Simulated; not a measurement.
# Collinear magnetic orders of hypothetical LuNiN2, part 2 of 3

Aim: find out whether hypothetical LuNiN2 carries moments, and which collinear order costs least.

Plane-wave spin-polarised DFT; first run at PBE with U = 6 eV on Ni d; each input names its own settings.

So far: The structure; A first, coarse relaxation; Relaxing the structure.

### 4. Run 1 (ferro +)

Level of this step: PBE with U = 6 eV on Ni d; plane-wave spin-polarised DFT, collinear, default PAW files, self-consistent single point.

A self-consistent run from these starting moments shows which magnetic state they lead to.

All moments start parallel, the simplest order.

The input, input.yaml:

```yaml
crystal:
  lattice:
    - [3.48435978, 0.0, 0.0]
    - [0.0, 2.07328764, 3.35341646]
    - [0.0, -2.07328764, 3.35341646]
  atoms:
    - { symbol: Lu, position: [0.0, 0.04012239, 0.04012239] }
    - { symbol: Ni, position: [0.5, 0.39386275, 0.39386275], spin: 2.0 }
    - { symbol: "N", position: [0.5, 0.85254586, 0.49846883] }
    - { symbol: "N", position: [0.5, 0.49846883, 0.85254586] }
magnetization:
  spin_polarized: true
kpoints:
  mp_grid: { grid: [10, 10, 10] }
hamiltonian:
  xc: pbe
  hubbard: { sites: [{ species: Ni, l: d, u_eff: 6.0 }] }
scf:
  occupations: { method: fermi_dirac, width: 0.1 }
checkpoint:
  write: ground.run
  compress: false
  write_wavefunctions: false
  write_every: 100000
```

On the command line:

```bash
dft run input.yaml --threads 2 --pin off --max-ram 5120MiB --backend cpu --events-out ev --progress --plain --runs-dir out
```

Numbers of over 12 decimals in the logs are rounded to 6 here.

Log:

```text
[...]
Crystal: 4 atoms, lattice volume = 48.451 Å³
Basis set: ecut = 420 eV, 951 PW (Γ)
Bands: 33, of which v1, the nominal top of the filled ones, is band 27 counted from 1 (26 counted from 0)
Symmetry: 4 space group operations
[...]
k-points: 186 of 1000 (time reversal used)
[...]
Starting moments: Σ|m| = 2 μB on 1 of 4 sites
[...]
SCF iter   1: F=—  HF=-21338.997605 eV  |F-HF|=—  |Δ(HF+E_count)|=         —  Δρ=1.55e-1 (↑5.72e-2 ↓1.55e-1)  dr2=1.16e1  dr2_m=3.52e0  M=0.592 μB ∫|m|=0.784 μB  β_m=0.30  ethr=3.10e-3  ⟨swp⟩=5.2  Hψ=57237  notcnv=0
[...]
SCF iter  13: F=—  HF=-21338.605928 eV  |F-HF|=—  |Δ(HF+E_count)|=   6.71e-3  Δρ=1.12e-3 (↑6.10e-4 ↓1.12e-3)  dr2=9.43e-4  dr2_m=5.28e-5  M=0.864 μB ∫|m|=0.958 μB  β_m=0.30  ethr=1.18e-6  ⟨swp⟩=2.1  Hψ=17660  notcnv=0  defer=124
[...]
spin-set hold released at iteration 13 (site moments contracting): the magnetisation degrees of freedom join the quasi-Newton model from the next iteration; the mixer history was flushed
SCF iter  14: F=—  HF=-21338.610355 eV  |F-HF|=—  |Δ(HF+E_count)|=   4.43e-3  Δρ=1.11e-3 (↑2.80e-4 ↓1.11e-3)  dr2=4.49e-4  dr2_m=9.98e-5  M=0.863 μB ∫|m|=0.958 μB  β_m=0.63  ethr=1.18e-6  ⟨swp⟩=2.0  Hψ=18577  notcnv=0  defer=124
[...]
SCF iter  26: F=-21338.617340 eV  HF=-21338.617340 eV  |F-HF|=4.40e-9  |Δ(HF+E_count)|=   2.80e-8  Δρ=2.94e-6 (↑1.06e-6 ↓2.94e-6)  dr2=5.70e-9  dr2_m=7.40e-10  M=0.861 μB ∫|m|=0.958 μB  ethr=1.65e-10  ⟨swp⟩=4.0  Hψ=37430  notcnv=0
SCF 1 converged in 26 iterations: F = -21338.617340 eV  dr2 = 5.70e-9
[...]
Symmetry: 1 space group operations
k-points: 504 of 1000 (time reversal used)
SCF iter   1: F=—  HF=-21338.997733 eV  |F-HF|=—  |Δ(HF+E_count)|=         —  Δρ=1.55e-1 (↑5.72e-2 ↓1.55e-1)  dr2=1.16e1  dr2_m=3.52e0  M=0.592 μB ∫|m|=0.784 μB  β_m=0.30  ethr=3.10e-3  ⟨swp⟩=5.1  Hψ=155020  notcnv=0
[...]
SCF iter  15: F=-21338.617340 eV  HF=-21338.617340 eV  |F-HF|=4.54e-8  |Δ(HF+E_count)|=   1.62e-8  Δρ=4.45e-6 (↑4.45e-6 ↓3.90e-6)  dr2=2.39e-8  dr2_m=1.02e-10  M=0.861 μB ∫|m|=0.958 μB  ethr=1.89e-10  ⟨swp⟩=4.0  Hψ=98301  notcnv=0
SCF 2 converged in 15 iterations: F = -21338.617340 eV  dr2 = 2.39e-8
an SCF from ferromagnetic starting moments (0.00, 2.00, 0.00, 0.00 Bohr magnetons, atom by atom) closed no lower than the state that the run had reached (+0.00 meV in free energy), which stands; the SCF set out from the atoms and, under a Hubbard term, can stand on another filling of the shells than the run's state, so that by this SCF it is not known whether that order lies lower
SCF converged after 26 iterations
Magnetization: 0.8606 μB (26.9303 up, 26.0697 down)
Absolute magnetization: 0.9589 μB (∫|ρ↑−ρ↓|, with the PAW one-centre terms)
[...]
Per-site moments (μB) at R_I (Å): [(0.012465, 0.980768), (0.793178, 0.818591), (0.00421119, 0.605635), (0.00421119, 0.605635)]
Free energy (F): -21338.617340 eV
[...]
Internal energy: -21338.598120 eV  (E = F + TS)
E sigma→0 (E₀):  -21338.607730 eV
Entropy (-TS):   -0.019220 eV (-4.805 meV/atom)
Fermi energy:    15.998032 eV
[...]
Occupation matrices written to <dir>
```

Elapsed: 4.2 min, on 2 threads of Arm Neoverse V1, shared host; peak memory 1.7 GiB.

Site moment by atom:

```csv
atom,site moment (μB)
Lu1,0.012
Ni2,0.793
N3,0.004
N4,0.004
```

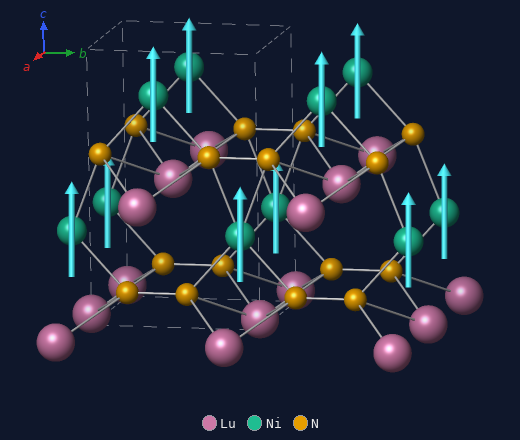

Site moment as arrows, the longest 0.793 μB. Up and down stand for the sign. Arrows give size and sign along the axis of quantisation, drawn up and down the page. 2×2×1 conventional cells are drawn. Some periodic images of atoms are drawn too.

The run ends ferromagnetic, with moments up to 0.793 μB.

### 5. Run 2 (antiferro q=(1/2,0,0) +−)

Wavevectors q are in fractions of the reciprocal vectors of the first cell as typed.

Opposed moments come next; the k mesh has the same density, so that energies compare.

The shells start from the occupation matrices of the lowest run so far, in the hope that the orders share one orbital state.

The cell is doubled to 8 atoms to hold this order.

The input, input.yaml:

```yaml
crystal:
  lattice:
    - [6.96871956, 0.0, 0.0]
    - [0.0, 2.07328764, 3.35341646]
    - [0.0, -2.07328764, 3.35341646]
  atoms:
    - { symbol: Lu, position: [0.0, 0.04012239, 0.04012239] }
    - { symbol: Lu, position: [0.5, 0.04012239, 0.04012239] }
    - { symbol: Ni, position: [0.25, 0.39386275, 0.39386275], spin: 2.0 }
    - { symbol: Ni, position: [0.75, 0.39386275, 0.39386275], spin: -2.0 }
    - { symbol: "N", position: [0.25, 0.85254586, 0.49846883] }
    - { symbol: "N", position: [0.75, 0.85254586, 0.49846883] }
    - { symbol: "N", position: [0.25, 0.49846883, 0.85254586] }
    - { symbol: "N", position: [0.75, 0.49846883, 0.85254586] }
magnetization:
  spin_polarized: true
kpoints:
  mp_grid: { grid: [5, 10, 10] }
hamiltonian:
  xc: pbe
  hubbard:
    occupation_matrices:
      a1_more:
        matrix:
          - [0.9364, 0.0, 0.0, 0.0208, 0.0]
          - [0.0, 0.976, 0.0, 0.0, 0.0]
          - [0.0, 0.0, 0.9482, 0.0, 0.0]
          - [0.0208, 0.0, 0.0, 0.9416, 0.0]
          - [0.0, 0.0, 0.0, 0.0, 0.9716]
      a1_less:
        matrix:
          - [0.9092, 0.0, 0.0, 0.0399, 0.0]
          - [0.0, 0.9692, 0.0, 0.0, 0.0]
          - [0.0, 0.0, 0.2205, 0.0, 0.0]
          - [0.0399, 0.0, 0.0, 0.9136, 0.0]
          - [0.0, 0.0, 0.0, 0.0, 0.9647]
    sites:
      - { site: 2, l: d, u_eff: 6.0, starting_ns: [{ spin: up, occupation_matrix: a1_more }, { spin: down, occupation_matrix: a1_less }] }
      - { site: 3, l: d, u_eff: 6.0, starting_ns: [{ spin: up, occupation_matrix: a1_less }, { spin: down, occupation_matrix: a1_more }] }
scf:
  occupations: { method: fermi_dirac, width: 0.1 }
  lower_state_search: "off"
checkpoint:
  write: ground.run
  compress: false
  write_wavefunctions: false
  write_every: 100000
output:
  write_density: true
  write_potential: true
  elf: true
  volumetric_format: npy
```

Log:

```text
[...]
Crystal: 8 atoms, lattice volume = 96.901 Å³
Basis set: ecut = 420 eV, 1911 PW (Γ)
Bands: 66, of which v1, the nominal top of the filled ones, is band 53 counted from 1 (52 counted from 0)
Symmetry: 4 space group operations
[...]
k-points: 93 of 500 (time reversal used)
[...]
Starting moments: Σ|m| = 4 μB on 2 of 8 sites
Starting magnetic order: antiferromagnet; a translation exchanges its spin sublattices: spin-degenerate at every k-point
[...]
SCF iter   1: F=—  HF=-42680.293004 eV  |F-HF|=—  |Δ(HF+E_count)|=         —  Δρ=1.03e-1 (↑1.03e-1 ↓1.03e-1)  dr2=1.74e1  dr2_m=5.20e0  M=0.000 μB ∫|m|=1.721 μB  β_m=0.30  ethr=3.10e-3  ⟨swp⟩=5.4  Hψ=26719  notcnv=0  defer=22
[...]
SCF iter  18: F=-42677.240068 eV  HF=-42677.240068 eV  |F-HF|=2.56e-9  |Δ(HF+E_count)|=   2.98e-9  Δρ=1.66e-6 (↑1.66e-6 ↓1.66e-6)  dr2=6.13e-9  dr2_m=7.20e-10  M=0.000 μB ∫|m|=1.887 μB  ethr=3.82e-11  ⟨swp⟩=2.7  Hψ=20733  notcnv=0
SCF 1 converged in 18 iterations: F = -42677.240068 eV  dr2 = 6.13e-9
[...]
SCF converged after 18 iterations
an eigenvalue changed by more than its tolerance at an iteration that met the thresholds in force, so the SCF went on 1 time: the last check found none over its tolerance
Magnetization: 0.0000 μB (53.0000 up, 53.0000 down)
Absolute magnetization: 1.8887 μB (∫|ρ↑−ρ↓|, with the PAW one-centre terms)
[...]
Per-site moments (μB) at R_I (Å): [(1.1206360798988122e-16, 0.980768), (-2.999595934420572e-17, 0.980768), (0.790049, 0.818591), (-0.790049, 0.818591), (0.00127203, 0.605635), (-0.00127203, 0.605635), (0.00127203, 0.605635), (-0.00127203, 0.605635)]
Free energy (F): -42677.240068 eV
[...]
Internal energy: -42677.199988 eV  (E = F + TS)
E sigma→0 (E₀):  -42677.220028 eV
Entropy (-TS):   -0.040080 eV (-5.010 meV/atom)
Fermi energy:    16.007573 eV
[...]
--- Specified on-site occupations, and those of the state reported ---
  electrons in the specified blocks: 17.5020 specified, 17.5050 found
  site 2 (l=d) ↓: largest change of an orbital's occupation 0.0026; electrons 3.9772 specified, 3.9794 found; spectral distance 0.0027
  site 3 (l=d) ↑: largest change of an orbital's occupation 0.0026; electrons 3.9772 specified, 3.9794 found; spectral distance 0.0027
[...]
--- Band table (eV; the first three rows and the last of 186) ---
  k-point 0 ↑: bands = [... 49 lower, 13.0267, 13.4947, 14.3526, 14.6471, 15.6908, 16.9724, 17.4750, 17.6178, ... 9 higher]
  k-point 1 ↑: bands = [... 49 lower, 13.2200, 13.4395, 14.1970, 14.7453, 15.8666, 17.0457, 17.5024, 17.7426, ... 9 higher]
  k-point 2 ↑: bands = [... 49 lower, 13.1059, 13.7957, 13.8655, 14.9503, 16.2888, 17.1737, 17.5958, 18.0033, ... 9 higher]
  k-point 92 ↓: bands = [... 49 lower, 13.2179, 15.1362, 15.1986, 15.9788, 16.6545, 17.1503, 19.1440, 19.3591, ... 9 higher]
Occupation matrices written to <dir>
```

Elapsed: 93 s, on 2 threads; peak memory 1 GiB.

Site moment by atom:

```
atom  site moment (μB)
 Lu1             0.000
 Lu2             0.000
 Ni3             0.790
 Ni4            -0.790
  N5             0.001
  N6            -0.001
  N7             0.001
  N8            -0.001
```

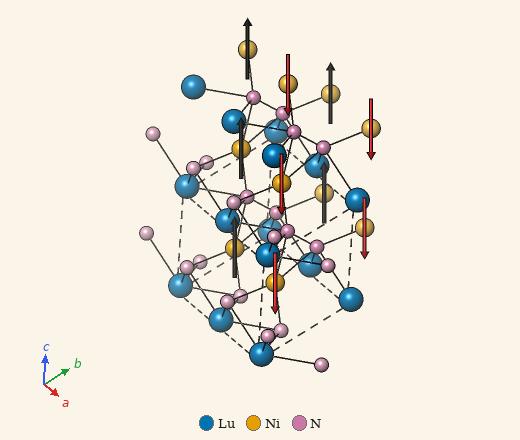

Site moment as arrows, the longest 0.790 μB. Up and down stand for the sign. Arrows give size and sign along the axis of quantisation, drawn up and down the page. The two directions have two colours. 1×1×2 cells are drawn. Some periodic images of atoms are drawn too.

The run ends antiferromagnetic, with moments up to 0.790 μB, 0.673 meV an atom below the first run in free energy.

### 6. Order 3, typed as antiferro q=(1/2,1/2,1/2) +−

A self-consistent run from these starting moments shows which magnetic state they lead to.

The shells start from the occupation matrices of the lowest run so far, in the hope that the orders share one orbital state.

This order needs a doubled cell of 8 atoms.

This run holds the same structure in another cell (b 3.943 → 5.262 Å, c 3.943 → 5.262 Å, α 63.5 → 46.4°, β 90.0 → 48.5°, γ 90.0 → 48.5°).

The input, input.yaml:

```yaml
crystal:
  lattice:
    - [6.96871956, 0.0, 0.0]
    - [3.48435978, 2.07328764, 3.35341646]
    - [3.48435978, -2.07328764, 3.35341646]
  atoms:
    - { symbol: Lu, position: [0.95987761, 0.04012239, 0.04012239] }
    - { symbol: Lu, position: [0.45987761, 0.04012239, 0.04012239] }
    - { symbol: Ni, position: [0.85613725, 0.39386275, 0.39386275], spin: 2.0 }
    - { symbol: Ni, position: [0.35613725, 0.39386275, 0.39386275], spin: -2.0 }
    - { symbol: "N", position: [0.574492655, 0.85254586, 0.49846883] }
    - { symbol: "N", position: [0.074492655, 0.85254586, 0.49846883] }
    - { symbol: "N", position: [0.574492655, 0.49846883, 0.85254586] }
    - { symbol: "N", position: [0.074492655, 0.49846883, 0.85254586] }
magnetization:
  spin_polarized: true
kpoints:
  mp_grid: { grid: [5, 10, 10] }
hamiltonian:
  xc: pbe
  hubbard:
    occupation_matrices:
      a1_more:
        matrix:
          - [0.9365, 0.0, 0.0, 0.0205, 0.0]
          - [0.0, 0.9758, 0.0, 0.0, 0.0]
          - [0.0, 0.0, 0.9475, 0.0, 0.0]
          - [0.0205, 0.0, 0.0, 0.9417, 0.0]
          - [0.0, 0.0, 0.0, 0.0, 0.9716]
      a1_less:
        matrix:
          - [0.9088, 0.0, 0.0, 0.0402, 0.0]
          - [0.0, 0.9695, 0.0, 0.0, 0.0]
          - [0.0, 0.0, 0.2231, 0.0, 0.0]
          - [0.0402, 0.0, 0.0, 0.9134, 0.0]
          - [0.0, 0.0, 0.0, 0.0, 0.9646]
    sites:
      - { site: 2, l: d, u_eff: 6.0, starting_ns: [{ spin: up, occupation_matrix: a1_more }, { spin: down, occupation_matrix: a1_less }] }
      - { site: 3, l: d, u_eff: 6.0, starting_ns: [{ spin: up, occupation_matrix: a1_less }, { spin: down, occupation_matrix: a1_more }] }
scf:
  occupations: { method: fermi_dirac, width: 0.1 }
  lower_state_search: "off"
checkpoint:
  write: ground.run
  compress: false
  write_wavefunctions: false
  write_every: 100000
```

Log:

```text
[...]
Crystal: 8 atoms, lattice volume = 96.901 Å³
Basis set: ecut = 420 eV, 1883 PW (Γ)
Bands: 66, of which v1, the nominal top of the filled ones, is band 53 counted from 1 (52 counted from 0)
Symmetry: 4 space group operations
[...]
k-points: 93 of 500 (time reversal used)
[...]
Starting moments: Σ|m| = 4 μB on 2 of 8 sites
[...]
Free energy (F): -42677.126636 eV
[...]
Internal energy: -42677.089649 eV  (E = F + TS)
E sigma→0 (E₀):  -42677.108143 eV
Entropy (-TS):   -0.036988 eV (-4.623 meV/atom)
Fermi energy:    15.605236 eV
[...]
--- Specified on-site occupations, and those of the state reported ---
  electrons in the specified blocks: 17.5050 specified, 17.5719 found
[...]
Occupation matrices written to <dir>
[key lines of the parts left out:]
SCF converged after 18 iterations
Magnetization: 0.0000 μB (53.0000 up, 53.0000 down)
```

The job ended after 85 s (2 threads; peak memory 1.1 GiB; 2.8 min of CPU time).

Site moment by atom:

| atom | site moment (μB) |
| --- | --- |
| Lu1 | 0.000 |
| Lu2 | 0.000 |
| Ni3 | 0.747 |
| Ni4 | -0.747 |
| N5 | 0.001 |
| N6 | -0.001 |
| N7 | 0.001 |
| N8 | -0.001 |

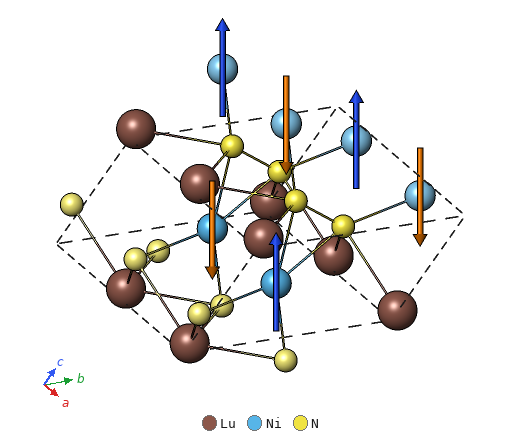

Site moment as arrows, the longest 0.747 μB. Up and down stand for the sign. Arrows give size and sign along the axis of quantisation, drawn up and down the page. The two directions have two colours. Some periodic images of atoms are drawn too.

The run ends antiferromagnetic, with moments up to 0.747 μB, 13.5 meV an atom above the first run in free energy.

(Part 2 of 3 ends here.)

[Logs and program files are shortened in this print: banners, set-up blocks, solver, clock and traceback lines can be left out without a mark of their own.]

[Logs are printed without paths, hosts, clocks, repeated set-up lines and the standing remarks that a program may print on its own settings, such as how far it seeks lower states.]

[Hosts, paths, dates, database ids (printed as entryN), source tags and the programs' standing remarks are cut or masked in the printed files.]

[Where a cell is said to come from a database of computed structures, the database is the Materials Project.]
